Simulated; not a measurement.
# WSiH₂+ (quartet): B2PLYP, RPA-PBE over vertical gaps between states and displaced geometries, def2-SVP

How well do these functionals follow the top wave-function level for WSiH₂+ (quartet) over vertical gaps between states and displaced geometries?

Computed with an electronic-structure code, Gaussian basis. Level: def2-SVP, all electrons in the functionals, frozen cores in the correlation of double hybrids and RPA.

To be run: B2PLYP, RPA-PBE, at charge 1, quartet; charge 1, doublet; charge 1, sextet; displaced geometry v1; displaced geometry v2.

22 further runs of the same task are left out: 3 for a known fault of the program, 10 that didn't finish, 9 set aside as unsound or not needed. Runs told in other sessions of the task aren't counted.

## (1) The geometry

The geometry is a PBE0/def2-TZVP stationary point (not a proven minimum). No spin-orbit coupling is included. Elements past krypton take def2 core potentials.

4 atoms, charge 1, spin multiplicity 4.

Atoms are counted from 1 here; the program's logs count them from 0.

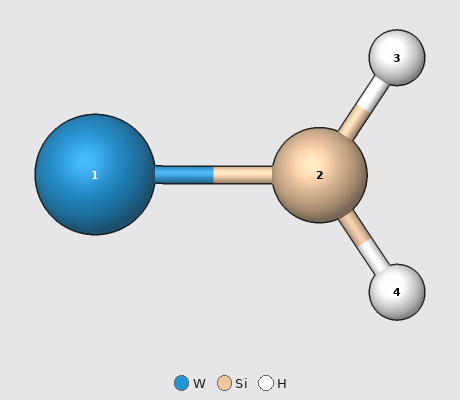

The structure; tungsten blue, silicon light orange, hydrogen white; atoms are numbered from 1 in the order of the file.

No dispersion term is added.

The geometry shown and the zero of energy belong to the point charge 1, quartet. The yardstick, UCCSD(T), and other wave-function levels (R restricted, U unrestricted, valence and pair active spaces) come from earlier runs.

## (2) B2PLYP, charge 1, quartet

Input file in.yaml:

```yaml
crystal:
  periodic: [false, false, false]
  atoms:
    - {symbol: W, position_ang: [-0.000745, 0.000000, 0.340097]}
    - {symbol: Si, position_ang: [0.008021, 0.000000, -2.022534]}
    - {symbol: H, position_ang: [-0.043853, 1.238202, -2.837273]}
    - {symbol: H, position_ang: [-0.043853, -1.238202, -2.837273]}
basis:
  gaussian: {orbitals: def2-SVP}
total_charge: 1
magnetization: {spin_polarized: true, initial_magnetization: 3}
hamiltonian: {xc: {name: B2PLYP}}
correlation: {electrons: outside_noble_gas}
```

Command:

```bash
$ dft run in.yaml --threads 1 --pin off --events-out ev --progress --plain --max-ram 2393MiB
```

Output:

```text
Functional definition: B2PLYP
  name "B2PLYP"
  cite "Grimme, J. Chem. Phys. 124, 034108 (2006) doi:10.1063/1.2148954"
  cite "Becke, Phys. Rev. A 38, 3098 (1988) doi:10.1103/PhysRevA.38.3098"
  cite "Lee, Yang & Parr, Phys. Rev. B 37, 785 (1988) doi:10.1103/PhysRevB.37.785"
  parameter a = 0.53
  parameter c = 0.27
  exchange = (1 - a)*b88_x + a*exact_x
  correlation = (1 - c)*lyp_c + c*(mp2_os + mp2_ss)
587 factors; integrals over basis functions are off by at most 1.2e-3 eV
mean field evaluation 1: about -9708.4254 eV, gradient 1.7e1 eV
mean field evaluation 2: about -9708.4260 eV, gradient 1.7e1 eV
mean field evaluation 4: about -9709.9765 eV, gradient 4.5e0 eV
mean field evaluation 8: about -9710.2545 eV, gradient 4.8e-1 eV
mean field evaluation 16: about -9710.2829 eV, gradient 1.4e-2 eV
mean field evaluation 32: about -9710.2831 eV, gradient 2.0e-5 eV
mean field evaluation 64: about -9609.9994 eV, gradient 4.3e2 eV
mean field evaluation 96: about -9670.0990 eV, gradient 4.3e2 eV
mean field evaluation 128: about -9710.3241 eV, gradient 2.3e-1 eV
mean field evaluation 160: about -9710.2830 eV, gradient 8.7e-3 eV
mean field evaluation 192: about -9710.3820 eV, gradient 1.1e-1 eV
mean field evaluation 224: about -9710.2725 eV, gradient 4.3e-1 eV
mean field evaluation 256: about -9710.3852 eV, gradient 7.8e-2 eV
mean field evaluation 288: about -9710.3875 eV, gradient 9.7e-2 eV
mean field evaluation 320: about -9710.3679 eV, gradient 6.0e-1 eV
mean field -9710.38785809 eV, -356.8501718477 hartree, gradient 1.9e-8 eV, S^2 4.358245; 17 other end points of the search recorded, 0 dependent functions left out
9 core orbitals not correlated: weight in the atoms' cores, before any rotation towards them, 1.000 or more for the frozen orbitals, at most 0.000 for the correlated occupied ones
reference -9710.38799359 eV, -356.8501768271 hartree; 7, 4 occupied and 44, 47 virtual orbitals, 587 factors
second order -5.97698213 eV of doubles, -0.00000000 eV of singles
Total energy: -9712.00177877 eV, -356.9094823384 hartree
```

It took 53 s on 1 thread of Arm Neoverse V2, shared host.

From the report: ⟨S²⟩ of the determinant 4.358 (pure quartet: 3.75). The determinant of B2PLYP (⟨S²⟩ 4.36) is far from a pure spin state, so its energy mixes those of several spin states; that is harmless only where they are near-degenerate.

## (3) B2PLYP, charge 1, doublet

Edit in.yaml of step 2 so:

```diff
@@ -10,3 +10,3 @@
 total_charge: 1
-magnetization: {spin_polarized: true, initial_magnetization: 3}
+magnetization: {spin_polarized: true, initial_magnetization: 1}
 hamiltonian: {xc: {name: B2PLYP}}
```

The command is unchanged.

Output:

```text
Functional definition: B2PLYP
  name "B2PLYP"
  cite "Grimme, J. Chem. Phys. 124, 034108 (2006) doi:10.1063/1.2148954"
  cite "Becke, Phys. Rev. A 38, 3098 (1988) doi:10.1103/PhysRevA.38.3098"
  cite "Lee, Yang & Parr, Phys. Rev. B 37, 785 (1988) doi:10.1103/PhysRevB.37.785"
  parameter a = 0.53
  parameter c = 0.27
  exchange = (1 - a)*b88_x + a*exact_x
  correlation = (1 - c)*lyp_c + c*(mp2_os + mp2_ss)
587 factors; integrals over basis functions are off by at most 1.2e-3 eV
mean field evaluation 1: about -9705.8824 eV, gradient 1.9e1 eV
mean field evaluation 2: about -9705.8826 eV, gradient 1.9e1 eV
mean field evaluation 4: about -9707.9582 eV, gradient 5.0e0 eV
mean field evaluation 8: about -9708.1884 eV, gradient 3.9e-1 eV
mean field evaluation 16: about -9709.6214 eV, gradient 1.7e-1 eV
mean field evaluation 32: about -9709.7185 eV, gradient 5.0e-2 eV
mean field evaluation 64: about -9709.6165 eV, gradient 5.0e-1 eV
mean field evaluation 96: about -9709.6237 eV, gradient 3.9e-3 eV
mean field evaluation 128: about -9709.7187 eV, gradient 3.4e-2 eV
mean field evaluation 160: about -9709.7548 eV, gradient 5.5e-2 eV
mean field evaluation 192: about -9709.7505 eV, gradient 2.6e-1 eV
mean field evaluation 224: about -9709.6852 eV, gradient 1.8e0 eV
mean field evaluation 256: about -9708.9551 eV, gradient 3.4e0 eV
mean field evaluation 288: about -9709.6040 eV, gradient 8.1e-1 eV
mean field evaluation 320: about -9709.7550 eV, gradient 3.1e-2 eV
mean field -9709.75557586 eV, -356.8269359043 hartree, gradient 2.6e-8 eV, S^2 2.337941; 20 other end points of the search recorded, 0 dependent functions left out
9 core orbitals not correlated: weight in the atoms' cores, before any rotation towards them, 0.999 or more for the frozen orbitals, at most 0.000 for the correlated occupied ones
reference -9709.75571007 eV, -356.8269408361 hartree; 6, 5 occupied and 45, 46 virtual orbitals, 587 factors
second order -6.41869335 eV of doubles, -0.00000000 eV of singles
Total energy: -9711.48875727 eV, -356.8906291462 hartree
```

Wall time 94 s (1 thread of Arm Neoverse V2, shared host).

From the report: ⟨S²⟩ of the determinant 2.338 (pure doublet: 0.75). The determinant of B2PLYP (⟨S²⟩ 2.34) is far from a pure spin state, so its energy mixes those of several spin states; that is harmless only where they are near-degenerate.

From charge 1, quartet: +11.8 kcal/mol.

## (4) B2PLYP, charge 1, sextet

Edit in.yaml of step 3 so:

```diff
@@ -10,3 +10,3 @@
 total_charge: 1
-magnetization: {spin_polarized: true, initial_magnetization: 1}
+magnetization: {spin_polarized: true, initial_magnetization: 5}
 hamiltonian: {xc: {name: B2PLYP}}
```

Launched as before.

Output:

```text
Functional definition: B2PLYP
  name "B2PLYP"
  cite "Grimme, J. Chem. Phys. 124, 034108 (2006) doi:10.1063/1.2148954"
  cite "Becke, Phys. Rev. A 38, 3098 (1988) doi:10.1103/PhysRevA.38.3098"
  cite "Lee, Yang & Parr, Phys. Rev. B 37, 785 (1988) doi:10.1103/PhysRevB.37.785"
  parameter a = 0.53
  parameter c = 0.27
  exchange = (1 - a)*b88_x + a*exact_x
  correlation = (1 - c)*lyp_c + c*(mp2_os + mp2_ss)
587 factors; integrals over basis functions are off by at most 1.2e-3 eV
mean field evaluation 1: about -9709.7548 eV, gradient 1.5e1 eV
mean field evaluation 2: about -9709.7566 eV, gradient 1.5e1 eV
mean field evaluation 4: about -9711.0083 eV, gradient 1.3e0 eV
mean field evaluation 8: about -9711.0395 eV, gradient 1.3e-1 eV
mean field evaluation 16: about -9711.0401 eV, gradient 3.3e-4 eV
mean field -9711.04014643 eV, -356.8741430018 hartree, gradient 4.3e-6 eV, S^2 8.759885; 0 other end points of the search recorded, 0 dependent functions left out
9 core orbitals not correlated: weight in the atoms' cores, before any rotation towards them, 0.999 or more for the frozen orbitals, at most 0.000 for the correlated occupied ones
reference -9711.04028230 eV, -356.8741479950 hartree; 8, 3 occupied and 43, 48 virtual orbitals, 587 factors
second order -5.38777099 eV of doubles, -0.00000000 eV of singles
Total energy: -9712.49498047 eV, -356.9276071667 hartree
```

Run time: 3.1 s. Hardware: 1 thread of Arm Neoverse V2, shared host.

From the report: ⟨S²⟩ of the determinant 8.760 (pure sextet: 8.75).

From charge 1, quartet: -11.4 kcal/mol.

## (5) B2PLYP, displaced geometry v1

Input file in.yaml:

```yaml
crystal:
  periodic: [false, false, false]
  atoms:
    - {symbol: W, position_ang: [-0.000595, 0.002008, 0.341928]}
    - {symbol: Si, position_ang: [0.007338, -0.014134, -2.031857]}
    - {symbol: H, position_ang: [0.003428, 1.283378, -2.889209]}
    - {symbol: H, position_ang: [-0.099349, -1.255841, -2.859406]}
basis:
  gaussian: {orbitals: def2-SVP}
total_charge: 1
magnetization: {spin_polarized: true, initial_magnetization: 3}
hamiltonian: {xc: {name: B2PLYP}}
correlation: {electrons: outside_noble_gas}
```

Launched as before.

Output:

```text
Functional definition: B2PLYP
  name "B2PLYP"
  cite "Grimme, J. Chem. Phys. 124, 034108 (2006) doi:10.1063/1.2148954"
  cite "Becke, Phys. Rev. A 38, 3098 (1988) doi:10.1103/PhysRevA.38.3098"
  cite "Lee, Yang & Parr, Phys. Rev. B 37, 785 (1988) doi:10.1103/PhysRevB.37.785"
  parameter a = 0.53
  parameter c = 0.27
  exchange = (1 - a)*b88_x + a*exact_x
  correlation = (1 - c)*lyp_c + c*(mp2_os + mp2_ss)
588 factors; integrals over basis functions are off by at most 1.1e-3 eV
mean field evaluation 1: about -9708.4327 eV, gradient 1.6e1 eV
mean field evaluation 2: about -9708.4333 eV, gradient 1.6e1 eV
mean field evaluation 4: about -9709.9367 eV, gradient 4.3e0 eV
mean field evaluation 8: about -9710.2035 eV, gradient 4.9e-1 eV
mean field evaluation 16: about -9710.2324 eV, gradient 2.1e-2 eV
mean field evaluation 32: about -9710.3427 eV, gradient 5.5e-3 eV
mean field evaluation 64: about -9708.5419 eV, gradient 1.2e1 eV
mean field evaluation 96: about -9710.2329 eV, gradient 2.1e-2 eV
mean field evaluation 128: about -9710.2327 eV, gradient 2.3e-2 eV
mean field evaluation 160: about -9709.4067 eV, gradient 1.0e1 eV
mean field evaluation 192: about -9708.5873 eV, gradient 7.0e0 eV
mean field evaluation 224: about -9710.3272 eV, gradient 9.1e-7 eV
mean field evaluation 256: about -9710.2300 eV, gradient 4.8e-1 eV
mean field evaluation 288: about -9710.3269 eV, gradient 3.2e-2 eV
mean field -9710.34265336 eV, -356.8485106045 hartree, gradient 7.1e-8 eV, S^2 4.376044; 15 other end points of the search recorded, 0 dependent functions left out
9 core orbitals not correlated: weight in the atoms' cores, before any rotation towards them, 1.000 or more for the frozen orbitals, at most 0.000 for the correlated occupied ones
reference -9710.34278929 eV, -356.8485155997 hartree; 7, 4 occupied and 44, 47 virtual orbitals, 588 factors
second order -5.97876041 eV of doubles, -0.00000000 eV of singles
Total energy: -9711.95705460 eV, -356.9078387557 hartree
```

Run time: 49 s. Hardware: 1 thread of Arm Neoverse V2, shared host.

From the report: ⟨S²⟩ of the determinant 4.376 (pure quartet: 3.75). The determinant of B2PLYP (⟨S²⟩ 4.38) is far from a pure spin state, so its energy mixes those of several spin states; that is harmless only where they are near-degenerate.

From charge 1, quartet: +1.0 kcal/mol.

## (6) B2PLYP, displaced geometry v2

Input file in.yaml:

```yaml
crystal:
  periodic: [false, false, false]
  atoms:
    - {symbol: W, position_ang: [0.021340, -0.000612, 0.338457]}
    - {symbol: Si, position_ang: [-0.134769, 0.007762, -2.012580]}
    - {symbol: H, position_ang: [-0.110022, 1.213540, -2.835499]}
    - {symbol: H, position_ang: [-0.026914, -1.318135, -2.817285]}
basis:
  gaussian: {orbitals: def2-SVP}
total_charge: 1
magnetization: {spin_polarized: true, initial_magnetization: 3}
hamiltonian: {xc: {name: B2PLYP}}
correlation: {electrons: outside_noble_gas}
```

The command is unchanged.

Output:

```text
Functional definition: B2PLYP
  name "B2PLYP"
  cite "Grimme, J. Chem. Phys. 124, 034108 (2006) doi:10.1063/1.2148954"
  cite "Becke, Phys. Rev. A 38, 3098 (1988) doi:10.1103/PhysRevA.38.3098"
  cite "Lee, Yang & Parr, Phys. Rev. B 37, 785 (1988) doi:10.1103/PhysRevB.37.785"
  parameter a = 0.53
  parameter c = 0.27
  exchange = (1 - a)*b88_x + a*exact_x
  correlation = (1 - c)*lyp_c + c*(mp2_os + mp2_ss)
588 factors; integrals over basis functions are off by at most 1.1e-3 eV
mean field evaluation 1: about -9708.3573 eV, gradient 1.7e1 eV
mean field evaluation 2: about -9708.3577 eV, gradient 1.7e1 eV
mean field evaluation 4: about -9709.9192 eV, gradient 4.4e0 eV
mean field evaluation 8: about -9710.1926 eV, gradient 4.8e-1 eV
mean field evaluation 16: about -9710.2224 eV, gradient 3.5e-2 eV
mean field evaluation 32: about -9710.3274 eV, gradient 1.3e-3 eV
mean field evaluation 64: about -9709.7440 eV, gradient 4.8e0 eV
mean field evaluation 96: about -9710.3163 eV, gradient 1.6e-1 eV
mean field evaluation 128: about -9710.3265 eV, gradient 4.7e-2 eV
mean field evaluation 160: about -9710.2219 eV, gradient 4.3e-2 eV
mean field evaluation 192: about -9710.3203 eV, gradient 6.4e-1 eV
mean field evaluation 224: about -9710.2265 eV, gradient 5.1e-1 eV
mean field evaluation 256: about -9710.2449 eV, gradient 1.2e0 eV
mean field -9710.32738472 eV, -356.8479494923 hartree, gradient 5.6e-8 eV, S^2 4.357580; 15 other end points of the search recorded, 0 dependent functions left out
9 core orbitals not correlated: weight in the atoms' cores, before any rotation towards them, 1.000 or more for the frozen orbitals, at most 0.000 for the correlated occupied ones
reference -9710.32752009 eV, -356.8479544668 hartree; 7, 4 occupied and 44, 47 virtual orbitals, 588 factors
second order -5.98452259 eV of doubles, -0.00000000 eV of singles
Total energy: -9711.94334118 eV, -356.9073347969 hartree
```

Run time: 52 s. Hardware: 1 thread of Arm Neoverse V2, shared host.

From the report: ⟨S²⟩ of the determinant 4.358 (pure quartet: 3.75). The determinant of B2PLYP (⟨S²⟩ 4.36) is far from a pure spin state, so its energy mixes those of several spin states; that is harmless only where they are near-degenerate.

From charge 1, quartet: +1.3 kcal/mol.

[end of part 1 of 2]
